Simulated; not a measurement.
## Nudged elastic band of Si$_{2}$NH$_{7}$S

- system: Si$_{2}$NH$_{7}$S
- method: RKS PBE0-D4/def2-SVP

Figures and captions count atoms from 1; the log counts them from 0 in places.

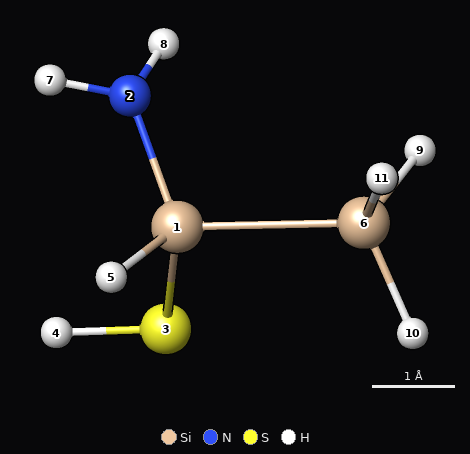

The input geometry (ball-and-stick view, seen at a tilt; atoms are numbered from 1 in the order of the input). Bond lengths as drawn: H–N 1.01 Å, H–S 1.34 Å, H–Si 1.49 Å, N–Si 1.72 Å, Si–Si 2.34 Å and S–Si 2.16 Å.

### Input
```yaml
crystal:
  periodic: [false, false, false]
  atoms:
    - {symbol: Si, position_ang: [-0.048188, 0.365737, -0.477161]}
    - {symbol: N, position_ang: [1.232956, 1.226028, 0.273467]}
    - {symbol: S, position_ang: [0.472232, -1.029032, -2.035725]}
    - {symbol: H, position_ang: [0.905423, -0.096002, -2.900977]}
    - {symbol: H, position_ang: [-0.927768, 1.410276, -1.063039]}
    - {symbol: Si, position_ang: [-1.128258, -0.951852, 1.127789]}
    - {symbol: H, position_ang: [1.594065, 2.063492, -0.155105]}
    - {symbol: H, position_ang: [1.959080, 0.729517, 0.765233]}
    - {symbol: H, position_ang: [-0.115575, -1.758698, 1.864105]}
    - {symbol: H, position_ang: [-2.106395, -1.876922, 0.497241]}
    - {symbol: H, position_ang: [-1.837571, -0.082544, 2.104170]}
basis:
  gaussian: {orbitals: def2-SVP}
hamiltonian: {xc: pbe0, dispersion: d4}
neb:
  images: 5
  climbing: true
  max_iterations: 40
  initial_path: idpp
  final_atoms:
    - {symbol: Si, position_ang: [-0.363749, 0.022674, -0.951536]}
    - {symbol: N, position_ang: [1.297198, 0.892484, -0.340464]}
    - {symbol: S, position_ang: [0.215209, -1.170592, -2.425264]}
    - {symbol: H, position_ang: [1.708266, 1.312306, -1.172143]}
    - {symbol: H, position_ang: [-1.084079, 1.315271, -1.189751]}
    - {symbol: Si, position_ang: [-1.109570, -0.877488, 1.087796]}
    - {symbol: H, position_ang: [1.210509, 1.596181, 0.389662]}
    - {symbol: H, position_ang: [1.934020, 0.159834, -0.035992]}
    - {symbol: H, position_ang: [-0.119587, -1.871031, 1.591007]}
    - {symbol: H, position_ang: [-2.421359, -1.549702, 0.903127]}
    - {symbol: H, position_ang: [-1.266858, 0.170063, 2.143559]}
```

Command:
```bash
dft run in.yaml --threads 4 --pin off --events-out ev --progress --plain --max-ram 9574MiB
```

### Output
```
Functional definition: PBE0
  name "PBE0"
  cite "Adamo & Barone, J. Chem. Phys. 110, 6158 (1999) doi:10.1063/1.478522"
  cite "Perdew, Burke & Ernzerhof, Phys. Rev. Lett. 77, 3865 (1996) doi:10.1103/PhysRevLett.77.3865"
  parent pbe
  parameter a = 0.25
  parameter kappa = 0.804
  parameter beta = 0.06672455060314922
  exchange = (1 - a)*pbe_x(kappa = kappa, mu = beta*pi^2/3) + a*exact_x
  correlation = pbe_c(beta = beta)
1065 factors; integrals over basis functions are off by at most 2.5e-4 eV
mean field evaluation 1: about -28169.4801 eV, gradient 4.9e1 eV
mean field evaluation 2: about -28163.2839 eV, gradient 6.9e1 eV
mean field evaluation 4: about -28174.2468 eV, gradient 2.2e0 eV
mean field evaluation 8: about -28174.2683 eV, gradient 1.1e-1 eV
mean field evaluation 16: about -28174.2683 eV, gradient 1.2e-5 eV
mean field -28174.26829251 eV, -1035.3852625446 hartree, gradient 1.2e-5 eV, S^2 0.000000; 0 other end points of the search recorded, 0 dependent functions left out
the calculation of the forces begins
reference -28174.26832149 eV, -1035.3852636097 hartree; 29, 29 occupied and 74, 74 virtual orbitals, 1065 factors
1065 factors; integrals over basis functions are off by at most 9.9e-4 eV
mean field evaluation 32: about -28173.8524 eV, gradient 2.4e-5 eV
mean field -28173.85243466 eV, -1035.3699800508 hartree, gradient 2.4e-5 eV, S^2 0.000000; 0 other end points of the search recorded, 0 dependent functions left out
[... from here on the field's lines of each further geometry are left out, up to the last ...]
WARN: NEB end point (image 0): max|allowed force component| = 2.848e-1 eV/Å (the criterion of neb.relax_end_points is 1.000e-2). That is over neb.f_tol: it is no minimum, so the barrier can be far off. Relax it first
WARN: NEB end point (image 6): max|allowed force component| = 2.491e-1 eV/Å (the criterion of neb.relax_end_points is 1.000e-2). That is over neb.f_tol: it is no minimum, so the barrier can be far off. Relax it first
NEB iter   1: max|band force component| = 4.199e0 eV/Å  barrier→ = 3.3448 eV  barrier← = 2.9301 eV  Δτ_max = 0.2000 Å  (190 SCF iters)
NEB iter   2: max|band force component| = 2.976e0 eV/Å  barrier→ = 2.2458 eV  barrier← = 1.8311 eV  Δτ_max = 0.2000 Å  (148 SCF iters)
NEB iter   3: max|band force component| = 1.847e1 eV/Å  barrier→ = 2.2526 eV  barrier← = 1.8379 eV  Δτ_max = 0.1009 Å  (142 SCF iters)
NEB iter   4: max|band force component| = 7.762e0 eV/Å  barrier→ = 1.1457 eV  barrier← = 0.7309 eV  Δτ_max = 0.2000 Å  (135 SCF iters)
NEB iter   5: max|band force component| = 6.296e0 eV/Å  barrier→ = 1.2402 eV  barrier← = 0.8255 eV  Δτ_max = 0.1956 Å  (136 SCF iters)
NEB iter   6: max|band force component| = 8.706e-1 eV/Å  barrier→ = 0.8936 eV  barrier← = 0.4789 eV  Δτ_max = 0.1607 Å  (130 SCF iters)
NEB iter   7: max|band force component| = 6.660e-1 eV/Å  barrier→ = 0.7623 eV  barrier← = 0.3476 eV  Δτ_max = 0.1699 Å  (128 SCF iters)
NEB iter   8: max|band force component| = 7.351e-1 eV/Å  barrier→ = 0.7308 eV  barrier← = 0.3161 eV  Δτ_max = 0.0858 Å  (132 SCF iters)
NEB iter   9: max|band force component| = 9.887e-1 eV/Å  barrier→ = 0.7640 eV  barrier← = 0.3493 eV  CI = image 3  Δτ_max = 0.1724 Å  (127 SCF iters)
NEB iter  10: max|band force component| = 6.137e-1 eV/Å  barrier→ = 1.0010 eV  barrier← = 0.5863 eV  CI = image 3  Δτ_max = 0.1240 Å  (135 SCF iters)
NEB iter  11: max|band force component| = 3.210e-1 eV/Å  barrier→ = 1.0320 eV  barrier← = 0.6173 eV  CI = image 3  Δτ_max = 0.0676 Å  (127 SCF iters)
NEB iter  12: max|band force component| = 1.243e-1 eV/Å  barrier→ = 1.0232 eV  barrier← = 0.6085 eV  CI = image 3  Δτ_max = 0.0340 Å  (123 SCF iters)
NEB iter  13: max|band force component| = 1.097e-1 eV/Å  barrier→ = 1.0205 eV  barrier← = 0.6058 eV  CI = image 3  Δτ_max = 0.1047 Å  (121 SCF iters)
NEB iter  14: max|band force component| = 1.179e-1 eV/Å  barrier→ = 1.0172 eV  barrier← = 0.6025 eV  CI = image 3  Δτ_max = 0.0529 Å  (127 SCF iters)
NEB iter  15: max|band force component| = 7.875e-2 eV/Å  barrier→ = 1.0162 eV  barrier← = 0.6014 eV  CI = image 3  Δτ_max = 0.0531 Å  (121 SCF iters)
the calculation of the forces begins
reference -28173.85991822 eV, -1035.3702550665 hartree; 29, 29 occupied and 74, 74 virtual orbitals, 1065 factors
these checks for a lower state are left out or cut short: stability, starts, cluster_reference, orbital_swaps, neighbouring_geometries, increment
1065 factors; integrals over basis functions are off by at most 1.0e-3 eV
mean field evaluation 864: about -28173.8576 eV, gradient 1.1e-3 eV
mean field -28173.85763018 eV, -1035.3701709824 hartree, gradient 3.1e-6 eV, S^2 0.000000; 0 other end points of the search recorded, 0 dependent functions left out
the calculation of the forces begins
reference -28173.85765819 eV, -1035.3701720117 hartree; 29, 29 occupied and 74, 74 virtual orbitals, 1065 factors
NEB iter  16: max|band force component| = 4.834e-2 eV/Å  barrier→ = 1.0157 eV  barrier← = 0.6010 eV  CI = image 3  CI's point: of a kind that is not told: the force calls were inconclusive, a negative curvature could not be distinguished from the path's own, the only one lies far off the path, or fixed occupations may fill a level only in part  Δτ_max = 0.0000 Å  (891 SCF iters)
```

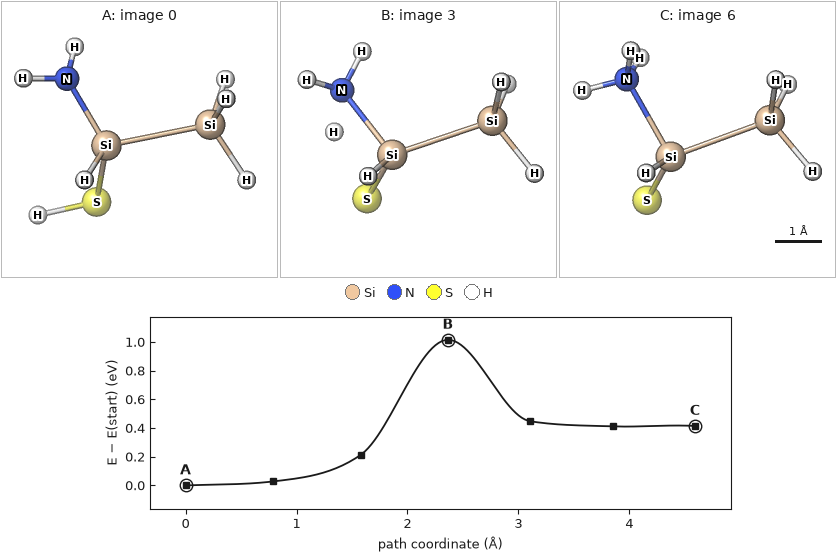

Images of the last band (counted from 0; ball-and-stick, seen at a tilt) above the energy along the path; the line is a cubic interpolation that uses the forces. The highest image is number 3, 1.016 eV above the start and 0.601 eV above the end (the climbing image); the end lies 0.415 eV above the start. The path is 4.59 Å long. The band converged in 16 iterations. The end points carry forces over 0.1 eV/Å, so they aren't fully relaxed minima and the barriers are approximate.

```
Total energy: -28173.48921639 eV, -1035.3566320255 hartree
Atom 0 at    -0.364632     0.135774    -0.748490 Å, force     0.019538    -0.005262    -0.022905 eV/Å
Atom 1 at     1.288072     0.956309    -0.485212 Å, force    -0.023085    -0.010283     0.013238 eV/Å
Atom 2 at     0.508321    -1.103775    -2.166256 Å, force    -0.013774     0.003719    -0.002425 eV/Å
Atom 3 at     1.483736     0.061638    -1.467643 Å, force     0.018779    -0.006404    -0.006512 eV/Å
Atom 4 at    -1.271482     1.245984    -1.184513 Å, force    -0.004293    -0.007237     0.016153 eV/Å
Atom 5 at    -1.093260    -0.830001     1.261105 Å, force    -0.018699     0.011632    -0.000398 eV/Å
Atom 6 at     1.376035     1.954285    -0.684350 Å, force     0.006710    -0.000617     0.001939 eV/Å
Atom 7 at     1.795010     0.735074     0.372846 Å, force     0.008951     0.014972     0.000923 eV/Å
Atom 8 at     0.033211    -1.628719     1.837308 Å, force     0.009004     0.003778    -0.004920 eV/Å
Atom 9 at    -2.253927    -1.734199     1.002892 Å, force    -0.000087    -0.001997     0.003366 eV/Å
Atom 10 at    -1.501082     0.207630     2.262310 Å, force    -0.003043    -0.002302     0.001540 eV/Å
Dipole moment:     0.257857     0.711153     0.579658 e Å
```

### The last band as extended XYZ (Å, eV, eV/Å)
```
11
Properties=species:S:1:pos:R:3:forces:R:3 image=0 energy=-28174.50485
Si   -0.0482    0.3657   -0.4772   -0.2048  -0.0888  -0.0129
N     1.2330    1.2260    0.2735   -0.0636   0.0560   0.1457
S     0.4722   -1.0290   -2.0357   -0.0151  -0.2848  -0.0113
H     0.9054   -0.0960   -2.9010    0.0708   0.1355  -0.1393
H    -0.9278    1.4103   -1.0630   -0.1053   0.0994  -0.0427
Si   -1.1283   -0.9519    1.1278    0.0639   0.0524  -0.0748
H     1.5941    2.0635   -0.1551    0.1122   0.2514  -0.1300
H     1.9591    0.7295    0.7652    0.2123  -0.1459   0.1609
H    -0.1156   -1.7587    1.8641    0.0966  -0.0760   0.0685
H    -2.1064   -1.8769    0.4972   -0.0997  -0.0873  -0.0626
H    -1.8376   -0.0825    2.1042   -0.0673   0.0882   0.0985
11
Properties=species:S:1:pos:R:3:forces:R:3 image=1 energy=-28174.47713
Si   -0.1647    0.3689   -0.5205    0.0160  -0.0322  -0.0159
N     1.1565    1.2625    0.1452    0.0200   0.0029   0.0191
S     0.4249   -1.0486   -2.0583   -0.0050  -0.0280   0.0343
H     1.3674   -0.2166   -2.5515   -0.0130   0.0042  -0.0930
H    -1.1038    1.3879   -1.0788    0.0147   0.0060   0.0071
Si   -1.1284   -0.9381    1.1675   -0.0076   0.0273   0.0212
H     1.4958    2.0863   -0.3395   -0.0133   0.0166   0.0121
H     1.9213    0.7639    0.5872    0.0025   0.0085   0.0246
H    -0.0807   -1.8490    1.7270   -0.0009   0.0112   0.0016
H    -2.2628   -1.7688    0.6597    0.0064   0.0003  -0.0210
H    -1.6254   -0.0483    2.2620   -0.0198  -0.0169   0.0099
11
Properties=species:S:1:pos:R:3:forces:R:3 image=2 energy=-28174.29252
Si   -0.2755    0.3176   -0.6251    0.0391   0.0515   0.0752
N     1.1336    1.1695   -0.1036   -0.1192   0.2152   0.2653
S     0.4302   -0.9697   -2.2169   -0.0238  -0.0024   0.0176
H     1.5569   -0.2664   -1.9406    0.0567  -0.3190  -0.3829
H    -1.2547    1.3314   -1.1217    0.0038  -0.0250  -0.0129
Si   -1.0996   -0.8955    1.2031   -0.0088   0.0183  -0.0071
H     1.4288    2.0414   -0.5217    0.0224   0.0631   0.0267
H     1.8517    0.7343    0.4601    0.0296   0.0303   0.0447
H     0.0033   -1.7613    1.7266    0.0046  -0.0056   0.0022
H    -2.2689   -1.7598    0.8562    0.0114  -0.0042  -0.0261
H    -1.5059    0.0585    2.2836   -0.0157  -0.0219  -0.0027
11
Properties=species:S:1:pos:R:3:forces:R:3 image=3 energy=-28173.48919
Si   -0.3646    0.1358   -0.7485    0.0195  -0.0053  -0.0229
N     1.2881    0.9563   -0.4852   -0.0231  -0.0103   0.0132
S     0.5083   -1.1038   -2.1663   -0.0138   0.0037  -0.0024
H     1.4837    0.0616   -1.4676    0.0188  -0.0064  -0.0065
H    -1.2715    1.2460   -1.1845   -0.0043  -0.0072   0.0162
Si   -1.0933   -0.8300    1.2611   -0.0187   0.0116  -0.0004
H     1.3760    1.9543   -0.6844    0.0067  -0.0006   0.0019
H     1.7950    0.7351    0.3728    0.0090   0.0150   0.0009
H     0.0332   -1.6287    1.8373    0.0090   0.0038  -0.0049
H    -2.2539   -1.7342    1.0029   -0.0001  -0.0020   0.0034
H    -1.5011    0.2076    2.2623   -0.0030  -0.0023   0.0015
11
Properties=species:S:1:pos:R:3:forces:R:3 image=4 energy=-28174.05733
Si   -0.4287   -0.0741   -0.8786   -0.0176  -0.0416  -0.0247
N     1.2874    0.9134   -0.5464    0.0060  -0.0069  -0.0207
S     0.2093   -1.4460   -2.1838   -0.0780  -0.0430  -0.0173
H     1.8186    0.4140   -1.2756    0.0845   0.0933   0.0503
H    -1.2308    1.1387   -1.2707    0.0211  -0.0029   0.0005
Si   -1.0697   -0.7688    1.2789    0.0023   0.0039  -0.0094
H     1.2866    1.9165   -0.7474   -0.0195  -0.0045   0.0155
H     1.7443    0.7551    0.3547   -0.0159  -0.0144   0.0074
H     0.0737   -1.4975    1.9186    0.0039   0.0075  -0.0067
H    -2.2273   -1.7048    1.1551    0.0009   0.0017   0.0144
H    -1.4635    0.3535    2.1953    0.0123   0.0070  -0.0094
11
Properties=species:S:1:pos:R:3:forces:R:3 image=5 energy=-28174.09314
Si   -0.4103   -0.2032   -0.9262   -0.0026  -0.0042  -0.0021
N     1.2381    0.8936   -0.5673    0.0084  -0.0031   0.0017
S     0.2420   -1.6687   -2.1039   -0.0009  -0.0028   0.0016
H     1.7777    0.7529   -1.4284   -0.0033   0.0169  -0.0064
H    -1.2093    0.9718   -1.4270    0.0029  -0.0056  -0.0035
Si   -1.0447   -0.6914    1.2889   -0.0027  -0.0008  -0.0024
H     1.1095    1.8958   -0.4052   -0.0057  -0.0012   0.0152
H     1.7951    0.5029    0.1964    0.0001  -0.0097  -0.0038
H     0.1122   -1.3570    1.9732    0.0010   0.0015   0.0000
H    -2.2121   -1.6224    1.3037    0.0003   0.0038   0.0035
H    -1.3981    0.5256    2.0957    0.0025   0.0052  -0.0038
11
Properties=species:S:1:pos:R:3:forces:R:3 image=6 energy=-28174.09015
Si   -0.3446   -0.2751   -0.9186   -0.1972  -0.1524  -0.0320
N     1.2025    0.9003   -0.5818   -0.1240   0.0042   0.0519
S     0.3869   -1.7540   -2.0180    0.0790  -0.1706  -0.0965
H     1.5839    1.1205   -1.5000    0.1289   0.0595  -0.2263
H    -1.1922    0.8198   -1.4924   -0.0828   0.1244  -0.0182
Si   -1.0328   -0.6633    1.2953    0.0199   0.0482  -0.0970
H     1.0273    1.7621   -0.0695   -0.0042   0.2491   0.1343
H     1.9067    0.3501   -0.0956    0.2164  -0.1228   0.1208
H     0.0459   -1.3715    2.0404    0.1114  -0.0727   0.0707
H    -2.2624   -1.4968    1.3120   -0.1191  -0.0868   0.0067
H    -1.3212    0.6080    2.0282   -0.0284   0.1199   0.0856
```

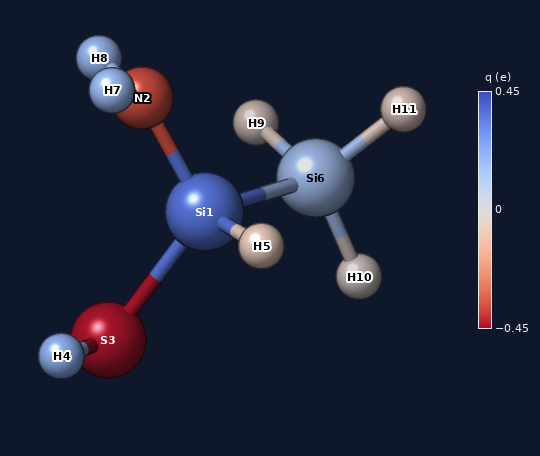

Mulliken charges, as the colour of each atom (ball-and-stick view, seen at a tilt; atoms are numbered from 1 in the order of the input). By element: Si +0.13 to +0.35, N −0.37, S −0.43 and H −0.06 to +0.19 e.

### Key numbers

- outcome: converged
- highest image above the start: 1.016 eV
- highest image above the end: 0.601 eV
- dipole moment (one image of the band): 4.58 D
- hardware: 4 threads of Arm Neoverse V1, 23 GiB of memory available, shared host
- wall time: 2.4 min (CPU time 8.8 min)
- peak memory: 0.56 GiB
